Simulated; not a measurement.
# BaCu₂S₂: crystal structure

BaCu₂S₂, orthorhombic, space group Pnma (No. 62), a = 9.235 Å, b = 4.026 Å and c = 10.357 Å. Cell and atoms were relaxed with r²SCAN.

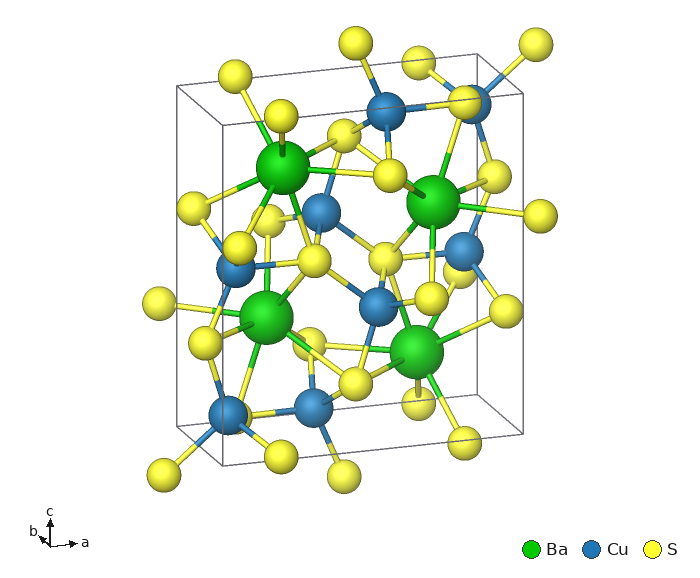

Thin lines mark the conventional cell. Atoms beyond the cell are drawn where they complete the neighbours of those inside.

Around each Ba lie seven S, three at 3.08–3.11 Å and four at 3.27–3.29 Å. Of the 8 Cu atoms in the cell, 4 have four S neighbours, 2.37–2.45 Å away, at the corners of a tetrahedron. The other 4 have four S neighbours, three at 2.34–2.37 Å and one at 2.55 Å. The bonds link all atoms into one three-dimensional net.

The conventional cell holds 4 formula units in 385.1 Å³, which makes a density of 5.67 g/cm³. The run says nothing on whether this crystal structure is the stable one.

Cost of the run (cell relaxation, r2SCAN, BaCu2S2, 20 atoms, k-mesh 3×7×3, cutoff 500 eV): 2.4 min of wall time on 4 threads of Arm Neoverse V2, shared host.
